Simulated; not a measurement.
# ε₂ of SiC by PBE, r²SCAN and LDA

Moissanite 6O SiC (SiC), space group Cmc2₁ (No. 36), with a = 3.078 Å, b = 5.335 Å and c = 15.122 Å. The same cell was run with PBE, r²SCAN and LDA on 8 × 8 × 2 k-points, for independent particles. The plot shows ε₂ for a field along the crystal's 5.33 Å period.

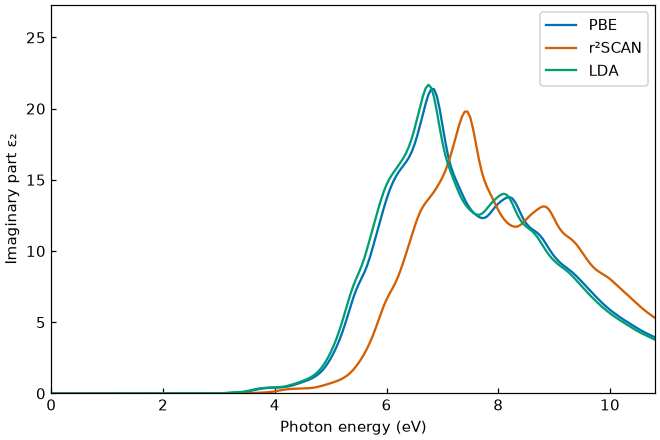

| functional | smallest vertical gap (eV) | ε∞, field along the crystal's 5.33 Å period | one peak of ε₂ (eV) |
| --- | --- | --- | --- |
| PBE | 3.12 | 7.28 | 6.8 |
| r²SCAN | 3.53 | 6.61 | 7.4 |
| LDA | 3.08 | 7.39 | 6.8 |

r²SCAN opens the widest vertical gap, 3.53 eV, 0.45 eV more than LDA, and has the lowest ε∞. Moved up by 0.65 eV, the curve of LDA stays within 9 % of the tallest peak from that of r²SCAN. Small bumps can be left over from the k-mesh. The attraction between electron and hole is left out; it would move strength to lower energies. Local fields are left out. With PBE the smallest gap of all, 1.88 eV on the mesh, is indirect; the weak absorption that sets in there needs phonons and is missing here. All of these functionals as a rule give too small a gap.

Values given without a source come from calculations.

What the underlying runs cost (SCF and optical response, SiC, 12 atoms, k-mesh 8×8×2, dense mesh 8×8×2), all on 4 threads of Arm Neoverse V1, shared host:

| level | cutoff | wall time |
| --- | --- | --- |
| PBE | 420 eV | 1.9 min |
| LDA | 420 eV | 1.9 min |
| r2SCAN | 500 eV | 2.5 min |
